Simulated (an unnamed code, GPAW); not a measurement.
**Accuracy in the optics of ZnF2 (model structure)**

Settings are changed, step by step, from a base run on ZnF2 (model structure). The cell was made here by substitution or stacking, whether or not such a phase is known. The cell is first relaxed with the unnamed code.

Main program and level: GPAW 26.7.0; DFT, RPBE, plane-wave PAW (GPAW data sets), scalar-relativistic, RPA, optical limit.

### Step 1. Starting point

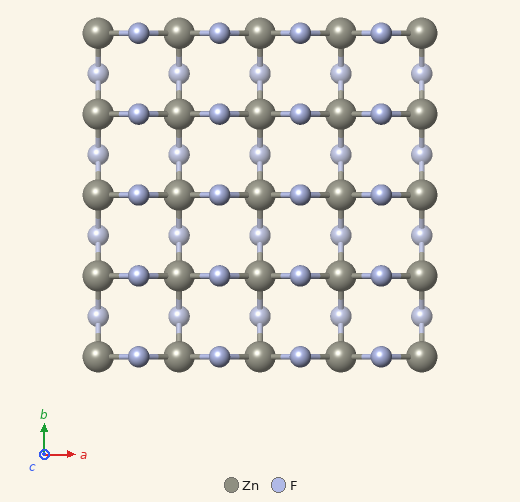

Start, viewed from above; zinc grey, fluorine light blue. 4×4×1 cells are drawn. Some periodic images of atoms are drawn too.

The cell holds 3 atoms: 1 Zn and 2 F. Cell: a = 2.781 Å, b = 2.781 Å, c = 27.809 Å, α = 90.0°, β = 90.0°, γ = 90.0°. All Cl replaced by F in a single layer of ZnCl2. Vacuum lies along c. The height across the vacuum is the one that the program set for its solve, not the one typed.

### Step 2. Relaxation

Spectra hang on bond lengths, so the cell is first brought to its minimum.

This step: DFT, RPBE, plane-wave PAW, default files, scalar-relativistic, relaxation (unnamed code).

input.yaml

```yaml
crystal:
  lattice:
    - [2.78067485, 0.0, 0.0]
    - [0.0, 2.78067485, 0.0]
    - [0.0, 0.0, 18.6675]
  atoms:
    - { symbol: Zn, position: [0.0, 0.0, 0.5] }
    - { symbol: F, position: [0.5, 0.0, 0.55369536] }
    - { symbol: F, position: [0.0, 0.5, 0.44630464] }
  periodic: [true, true, false]
kpoints:
  mp_grid: { grid: [8, 8, 1] }
scf:
  occupations: { method: fermi_dirac, width: 0.05 }
hamiltonian:
  xc: rpbe
output:
  forces: true
  stress: true
  write_density: true
  write_potential: true
  elf: true
  volumetric_format: npy
relax:
  f_tol: 0.02
  max_steps: 50
  cell: {}
```

Started as:

```sh
$ dft run input.yaml --threads 1 --pin off --max-ram 4096MiB --backend cpu --events-out ev --progress --plain --runs-dir out
```

Numbers of over 12 decimals in the logs are rounded to 6 here.

The program printed:

```text
[...]
--- Relaxed structure (12 steps of the walk, 12 accepted, 4 SCFs on fresh bases) ---
  F+E_penalty+E_count = -4946.46252329 eV   max|allowed force component| = 6.221e-4 eV/Å   (the final SCF, on the basis selected at the relaxed cell)
  cell:  # Å, volume = 334.1795 Å³
    - [3.466521, 0, 0]
    - [0, 3.466521, 0.0]
    - [0, 0.0, 27.809433]
  atoms:
    - { symbol: Zn, position: [0, 0, 0.335633] }
    - { symbol: F, position: [0.500000, 0, 0.368498] }
    - { symbol: F, position: [0, 0.500000, 0.302767] }
[key lines of the parts left out:]
SCF converged after 8 iterations
Free energy (F): -4946.462523 eV
Fermi energy:    -6.325505 eV
P = ½ c Tr σ = 0.0123 N/m
```

The job ended after 1.8 min (1 thread of Arm Neoverse V1, shared host; peak memory 0.46 GiB).

With the open boundary the program solves in a cell lengthened to 27.8 Å along the normal; volumes below are of that cell.

The steps of the relaxation:

```csv
step,energy less that of the first step (eV),largest force component (eV/Å),volume (Å³)
1,0.0000,5.6670,215.03
2,-1.4344,2.7459,237.01
3,-2.0482,0.8965,259.53
4,-2.1331,0.2161,272.00
5,-2.1370,0.0762,272.28
6,-2.1386,0.0014,271.04
7*,-2.3380,0.0374,271.04
8,-2.4463,0.0107,292.19
9,-2.4647,0.0626,317.13
10,-2.4688,0.0148,314.71
11*,-2.5411,0.0027,314.71
12,-2.5492,0.0012,325.20
13,-2.5466,0.0021,332.36
14*,-2.5598,0.0008,332.36
15,-2.5590,0.0009,334.18
16*,-2.5601,0.0006,334.18
```

Relaxation steps marked * repeat the geometry before them on a plane-wave basis chosen anew for their cell, so energy and pressure can jump there.

Forces are held to the 8 operations that the run works with; a distortion that breaks them can't arise in this run.

```
cell as run  before  after   change
      a (Å)   2.781  3.467  +24.7 %
      b (Å)   2.781  3.467  +24.7 %
```

The atoms that moved most (Å, along periodic axes as changes of fractional coordinates times the final cell, across vacuum about the mean position):

```csv
atom,dx,dy,dz,length
F3,0.000,0.000,0.088,0.088
F2,0.000,0.000,-0.088,0.088
```

Final coordinates:

```xyz
3
Lattice="3.4665 0.0000 0.0000 0.0000 3.4665 0.0000 0.0000 0.0000 27.8094" Properties=species:S:1:pos:R:3
Zn    0.0000    0.0000    9.3337
F     1.7333    0.0000   10.2477
F     0.0000    1.7333    8.4198
```

The relaxation ends with a largest force component of 6.2e-4 eV/Å.

### Step 3. Ground state

First the ground state: is it a metal or has it a gap?

This step: DFT, RPBE, plane-wave PAW (GPAW data sets), scalar-relativistic, ground state (GPAW 26.7.0).

The cell differs from the one that the last finished run ended in (c 27.809 → 18.668 Å).

gs.py

```python
from ase import Atoms
from ase.dft.bandgap import bandgap
from gpaw import GPAW, PW, FermiDirac

atoms = Atoms(['Zn', 'F', 'F'],
              cell=[[3.466521108600, 0.000000000000, 0.000000000000],
                    [0.000000000000, 3.466521108600, 0.000000000000],
                    [0.000000000000, 0.000000000000, 18.667500000000]],
              scaled_positions=[[1.000000000000, 1.000000000000, 0.500000000000],
                                [0.500000000000, 0.000000000000, 0.548960222800],
                                [1.000000000000, 0.500000000000, 0.451039777200]],
              pbc=[True, True, False])
atoms.calc = GPAW(mode=PW(500), xc='RPBE', kpts={'size': (7, 7, 1), 'gamma': True},
                  occupations=FermiDirac(0.05), maxiter=150, txt='gs.txt')
print('energy (eV)', atoms.get_potential_energy())
print('Fermi level (eV)', atoms.calc.get_fermi_level())
print('valence electrons', atoms.calc.get_number_of_electrons())
print('gap (eV)', bandgap(atoms.calc, output=None)[0])
print('direct gap (eV)', bandgap(atoms.calc, direct=True, output=None)[0])
atoms.calc.write('gs.gpw')
```

Started as:

```sh
$ OMP_NUM_THREADS=1 python gs.py
```

The program printed:

```text
__  _  _
 | _ |_)|_||  |
 |__||  | ||/\| - 26.7.0

Versions:
  Python: 3.12.14
  ASE:    3.29.0
  Numpy:  2.5.5
  Scipy:  1.18.1
  Libxc:  7.0.0

Input parameters:
  mode=PW(ecut=500.0),
  kpts=MonkhorstPack(size=(7, 7, 1), gamma=True),
  maxiter=150,
  occupations=Occupations(name='fermi-dirac', width=0.05, fixmagmom=False),
  xc=XC(name='RPBE')

Diagonalizing LCAO Hamiltonian
Converting LCAO to pw mode
   .--------.
[...]
|         15 |         1.247 |     0.000 |
|         16 |         1.956 |     0.000 |

Gap: 4.460 eV
Transition (v -> c):
  (s=0, k=2, n=12, [0.14, 0.14, 0.00]) -> (s=0, k=0, n=13, [0.00, 0.00, 0.00])
Direct/indirect transitions are different
Direct gap: 4.575 eV
Transition at: (s=0, k=0, n=12, [0.00, 0.00, 0.00])
vacuum-level: 1.466  # V

--- standard output ---
energy (eV) -10.344824
Fermi level (eV) -5.048497
valence electrons 26.0
gap (eV) 4.459904
direct gap (eV) 4.574571
[key lines of the parts left out:]
Converged in 11 steps
Free energy:     -10.344824
dipole moment: (-16.679630, -16.679630, 0.000003)  # |e|*Ang
```

Read-outs, printed or worked out from the files:

| Property | Result |
| --- | --- |
| energy | -10.34 eV |
| Fermi energy | -5.048 eV |
| gap on the k-mesh | 4.460 eV |
| direct gap on the mesh | 4.575 eV |
| electrons | 26 |

There is a gap, 4.46 eV on this mesh (points off the mesh can give less), so no carriers' term is needed.

### Step 4. Bands for the response

At the fixed density, many empty bands are solved on the mesh of the response, since the spectrum sums over them.

This step: DFT, RPBE, plane-wave PAW (GPAW data sets), scalar-relativistic, bands at fixed density (GPAW 26.7.0).

nscf.py

```python
from ase.dft.bandgap import bandgap
from gpaw import GPAW, FermiDirac

calc = GPAW('gs.gpw').fixed_density(kpts={'size': (18, 18, 1), 'gamma': True}, nbands=57, convergence={'bands': 51},
                                    occupations=FermiDirac(0.001), txt='nscf.txt')
print('gap (eV)', bandgap(calc, output=None)[0])
print('direct gap (eV)', bandgap(calc, direct=True, output=None)[0])
print('top band over the Fermi level (eV)', min(calc.get_eigenvalues(kpt=k)[50] for k in range(len(calc.get_ibz_k_points()))) - calc.get_fermi_level())
calc.write('full.gpw', mode='all')
```

Started as:

```sh
$ OMP_NUM_THREADS=1 python nscf.py
```

The program printed:

```text
Diagonalizing LCAO Hamiltonian
Converting LCAO to pw mode
convergence criteria:
- Maximum integral of absolute [eigenst]ate change: 4e-08 eV^2 / valence electron
maximum number of iterations: 150

SCF iterations
|iter     |      energy | eigst |  dens |
|iter:   1||             | +3.88 |       |
|iter:   2||             | +2.71 |       |
|iter:   3||             | +1.92 |       |
[...]
|iter:  14||             | -6.18 |       |
|iter:  15||             | -6.81 |       |
|iter:  16||             | -7.50c|       |
SCF steps: 16
  __  _  _
 | _ |_)|_||  |
 |__||  | ||/\| - 26.7.0

Versions:
  Python: 3.12.14
  ASE:    3.29.0
  Numpy:  2.5.5
  Scipy:  1.18.1
  Libxc:  7.0.0

Input parameters:
  mode=PW(ecut=500.0),
  convergence={'bands': 51},
  gpts=array([18, 18, 98]),
  kpts=MonkhorstPack(size=(18, 18, 1), gamma=True),
  maxiter=150,
  nbands=57,
  occupations=Occupations(name='fermi-dirac', width=0.001, fixmagmom=False),
  parallel={},
  xc=XC(name='RPBE')

--- standard output ---
gap (eV) 4.462205
direct gap (eV) 4.574571
top band over the Fermi level (eV) 20.736161
```

Read-outs, printed or worked out from the files:

```
gap on the k-mesh : 4.462 eV
```

### Step 5. Dielectric function, RPA

Transitions between filled and empty bands, summed over the zone, give the optical response, so mesh, band count and broadening shape it.

The induced potential is part of this response.

This step: DFT, RPBE, plane-wave PAW (GPAW data sets), scalar-relativistic, RPA, optical limit (GPAW 26.7.0).

df.py

```python
from gpaw.response.df import DielectricFunction

df = DielectricFunction('full.gpw', frequencies={'type': 'nonlinear', 'domega0': 0.03, 'omega2': 8},
                        ecut=50,
                        eta=0.05,
                        nbands=51,
                        truncation='2D',
                        txt='df.txt')
for direction in ['x', 'z']:
    df.get_polarizability(xc='RPA', direction=direction, filename=f'df_{direction}.csv')
```

Started as:

```sh
$ OMP_NUM_THREADS=1 python df.py
```

The program printed:

```text
Using integrator: PointIntegrator
NonLinearFrequencyDescriptor(from 0.000 to 45.857 eV, 454 points)
Nonperiodic BCs:  [False False  True]
Using integrator: PointIntegrator
NonLinearFrequencyDescriptor(from 0.000 to 45.857 eV, 454 points)
Nonperiodic BCs:  [False False  True]

Calculating chi0 body with:
    Ground state adapter containing:
    Number of spins: 1
    Number of kpoints: 324
    Number of irreducible kpoints: 55
    Number of completely occupied states: 13
    Number of partially occupied states: 13

    Linear response parametrization:
    q_c: [0.0, 0.0, 0.0]
[...]
Calculating chi0 optical extensions with:
    Ground state adapter containing:
    Number of spins: 1
    Number of kpoints: 324
    Number of irreducible kpoints: 55
    Number of completely occupied states: 13
    Number of partially occupied states: 13

    Linear response parametrization:
    Number of frequency points: 454
    Planewave cutoff: 50.0
    Number of bands: 51
    Number of planewaves: 157
    Broadening (eta): 0.05
Integrating chi0 head and wings.

Symmetries of q_c:
    Direct symmetries (Uq -> q): 8
    Indirect symmetries (TUq -> q): 8
In total 16 allowed symmetries.

55 groups of equivalent kpoints. 83.024691% reduction.

Integral kind: spectral function wings
```

Read-outs, printed or worked out from the files:

* static polarisability along x: 0.3457 Å

The absorbance of the free sheet, E ∥ x has structure finer than the step of the table below, so its rows give means over 0.5 eV, whole bins alone (the curve runs from 0 to 15.0 eV). Peaks (eV: height): 7.50: 1.84, 7.79: 2.22, 9.09: 2.53, 10.31: 2.56, 11.03: 3.90, 14.40: 3.82, 14.87: 4.04.

Sum at mesh points, not converged in k; values under the direct gap are tails of Lorentzian lines. The absorbance of the free sheet, E ∥ x by photon energy; means over each step:

```
photon energy (eV)  absorbance of the free sheet, E ∥ x (%)
               1.0                                   3.4e-4
               1.5                                   8.1e-4
               2.0                                  0.00159
               2.5                                  0.00290
               3.0                                  0.00521
               3.5                                   0.0100
               4.0                                   0.0246
               4.5                                    0.355
               5.0                                     1.26
               5.5                                     1.15
               6.0                                     1.05
               6.5                                     1.06
               7.0                                     1.12
               7.5                                     1.40
               8.0                                     1.64
               8.5                                     1.45
               9.0                                     2.32
               9.5                                     2.22
              10.0                                     2.07
              10.5                                     2.41
              11.0                                     3.40
              11.5                                     3.21
              12.0                                     2.80
              12.5                                     2.87
              13.0                                     2.89
              13.5                                     2.70
              14.0                                     2.87
              14.5                                     3.48
```

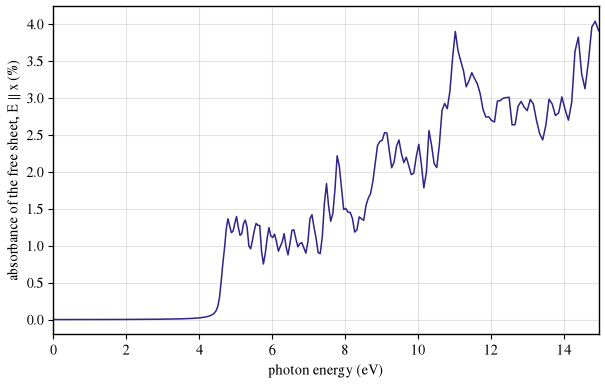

Absorbance of the free sheet, E ∥ x against photon energy.

### Step 6. Local-field cutoff, 20 eV

The size of the dielectric matrix is changed.

df.py

```python
from gpaw.response.df import DielectricFunction

df = DielectricFunction('full.gpw', frequencies={'type': 'nonlinear', 'domega0': 0.03, 'omega2': 8},
                        ecut=20,
                        eta=0.05,
                        nbands=51,
                        truncation='2D',
                        txt='df.txt')
for direction in ['z']:
    df.get_polarizability(xc='RPA', direction=direction, filename=f'df_{direction}.csv')
```

Started as:

```sh
$ OMP_NUM_THREADS=1 python df.py
```

The program printed:

```text
Using integrator: PointIntegrator
NonLinearFrequencyDescriptor(from 0.000 to 45.857 eV, 454 points)
Nonperiodic BCs:  [False False  True]
Using integrator: PointIntegrator
NonLinearFrequencyDescriptor(from 0.000 to 45.857 eV, 454 points)
Nonperiodic BCs:  [False False  True]

Calculating chi0 body with:
    Ground state adapter containing:
    Number of spins: 1
    Number of kpoints: 324
    Number of irreducible kpoints: 55
    Number of completely occupied states: 13
    Number of partially occupied states: 13

    Linear response parametrization:
    q_c: [0.0, 0.0, 0.0]
[...]
Calculating chi0 optical extensions with:
    Ground state adapter containing:
    Number of spins: 1
    Number of kpoints: 324
    Number of irreducible kpoints: 55
    Number of completely occupied states: 13
    Number of partially occupied states: 13

    Linear response parametrization:
    Number of frequency points: 454
    Planewave cutoff: 20.0
    Number of bands: 51
    Number of planewaves: 49
    Broadening (eta): 0.05
Integrating chi0 head and wings.

Symmetries of q_c:
    Direct symmetries (Uq -> q): 8
    Indirect symmetries (TUq -> q): 8
In total 16 allowed symmetries.

55 groups of equivalent kpoints. 83.024691% reduction.

Integral kind: spectral function wings
```

The local-field cutoff is low, so local fields may not be converged.

The Im polarisability per area has structure finer than the step of the table below, so its rows give means over 1 eV, whole bins alone (the curve runs from 0 to 15.0 eV). Peaks (eV: height): base run 7.2: 0.0713, 7.6: 0.0841, 8.0: 0.0673, 8.5: 0.0602, 12.8: 0.151, 13.3: 0.145, 14.4: 0.134; local-field cutoff, 20 eV 6.7: 0.0538, 7.2: 0.0697, 7.6: 0.0824, 8.0: 0.0647, 8.5: 0.0571, 12.8: 0.152, 13.3: 0.146.

The runs together. Im polarisability per area against photon energy; means over each step:

```csv
photon energy (eV),base run (Å),"local-field cutoff, 20 eV (Å)"
1,8.6e-5,8.7e-5
2,2.0e-4,2.0e-4
3,3.9e-4,3.9e-4
4,0.00151,0.00150
5,0.0300,0.0298
6,0.0372,0.0368
7,0.0458,0.0451
8,0.0500,0.0481
9,0.0414,0.0403
10,0.0317,0.0311
11,0.0336,0.0345
12,0.0770,0.0773
13,0.128,0.130
14,0.127,0.129
```

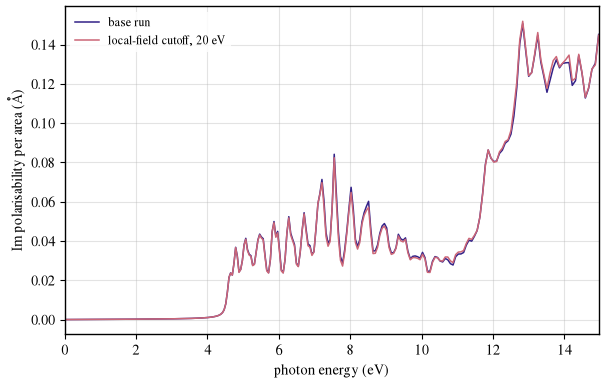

Im polarisability per area, plotted against photon energy.

### Step 7. Broadening, 0.3 eV

The broadening is typed; it stands in for lifetimes and for the finite mesh, and it sets peak heights.

df.py

```python
from gpaw.response.df import DielectricFunction

df = DielectricFunction('full.gpw', frequencies={'type': 'nonlinear', 'domega0': 0.03, 'omega2': 8},
                        ecut=50,
                        eta=0.3,
                        nbands=51,
                        truncation='2D',
                        txt='df.txt')
for direction in ['x']:
    df.get_polarizability(xc='RPA', direction=direction, filename=f'df_{direction}.csv')
```

Started as:

```sh
$ OMP_NUM_THREADS=1 python df.py
```

The program printed:

```text
Using integrator: PointIntegrator
NonLinearFrequencyDescriptor(from 0.000 to 45.857 eV, 454 points)
Nonperiodic BCs:  [False False  True]
Using integrator: PointIntegrator
NonLinearFrequencyDescriptor(from 0.000 to 45.857 eV, 454 points)
Nonperiodic BCs:  [False False  True]

Calculating chi0 body with:
    Ground state adapter containing:
    Number of spins: 1
    Number of kpoints: 324
    Number of irreducible kpoints: 55
    Number of completely occupied states: 13
    Number of partially occupied states: 13

    Linear response parametrization:
    q_c: [0.0, 0.0, 0.0]
[...]
Calculating chi0 optical extensions with:
    Ground state adapter containing:
    Number of spins: 1
    Number of kpoints: 324
    Number of irreducible kpoints: 55
    Number of completely occupied states: 13
    Number of partially occupied states: 13

    Linear response parametrization:
    Number of frequency points: 454
    Planewave cutoff: 50.0
    Number of bands: 51
    Number of planewaves: 157
    Broadening (eta): 0.3
Integrating chi0 head and wings.

Symmetries of q_c:
    Direct symmetries (Uq -> q): 8
    Indirect symmetries (TUq -> q): 8
In total 16 allowed symmetries.

55 groups of equivalent kpoints. 83.024691% reduction.

Integral kind: spectral function wings
```

Numbers from this step:

```
static polarisability along x : 0.3453 Å
```

The absorbance of the free sheet has structure finer than the step of the table below, so its rows give means over 0.5 eV, whole bins alone (the curve runs from 0 to 15.0 eV). Peaks (eV: height): base run 7.50: 1.84, 7.79: 2.22, 9.09: 2.53, 10.31: 2.56, 11.03: 3.90, 14.40: 3.82, 14.87: 4.04.

The runs together. Absorbance of the free sheet against photon energy; means over each step:

| photon energy (eV) | base run (%) | broadening, 0.3 eV (%) |
| --- | --- | --- |
| 0.5 | 8.7e-5 | 5.2e-4 |
| 1.0 | 3.4e-4 | 0.00203 |
| 1.5 | 8.1e-4 | 0.00483 |
| 2.0 | 0.00159 | 0.00949 |
| 2.5 | 0.00290 | 0.0172 |
| 3.0 | 0.00521 | 0.0308 |
| 3.5 | 0.0100 | 0.0582 |
| 4.0 | 0.0246 | 0.132 |
| 4.5 | 0.355 | 0.442 |
| 5.0 | 1.26 | 0.934 |
| 5.5 | 1.15 | 1.03 |
| 6.0 | 1.05 | 1.03 |
| 6.5 | 1.06 | 1.06 |
| 7.0 | 1.12 | 1.15 |
| 7.5 | 1.40 | 1.38 |
| 8.0 | 1.64 | 1.53 |
| 8.5 | 1.45 | 1.61 |
| 9.0 | 2.32 | 2.03 |
| 9.5 | 2.22 | 2.14 |
| 10.0 | 2.07 | 2.17 |
| 10.5 | 2.41 | 2.44 |
| 11.0 | 3.40 | 2.97 |
| 11.5 | 3.21 | 3.00 |
| 12.0 | 2.80 | 2.84 |
| 12.5 | 2.87 | 2.82 |
| 13.0 | 2.89 | 2.80 |
| 13.5 | 2.70 | 2.79 |
| 14.0 | 2.87 | 2.98 |
| 14.5 | 3.48 | 3.35 |

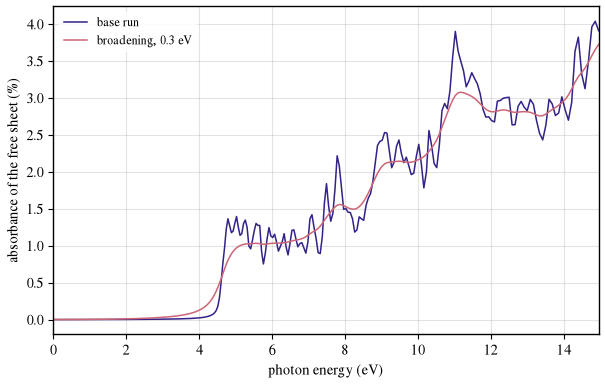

Absorbance of the free sheet against photon energy.

The static polarisability hardly moves (0.3457 to 0.3453 Å).

[end of part 1 of 2]

[Machine, clock and banner lines and Python warnings are left out of the logs.]

[Logs are printed without paths, hosts, clocks, repeated set-up lines and the standing remarks that a program may print on its own settings, such as how far it seeks lower states.]

[Hosts, paths, dates, database ids (printed as entryN), source tags and the programs' standing remarks are cut or masked in the printed files.]
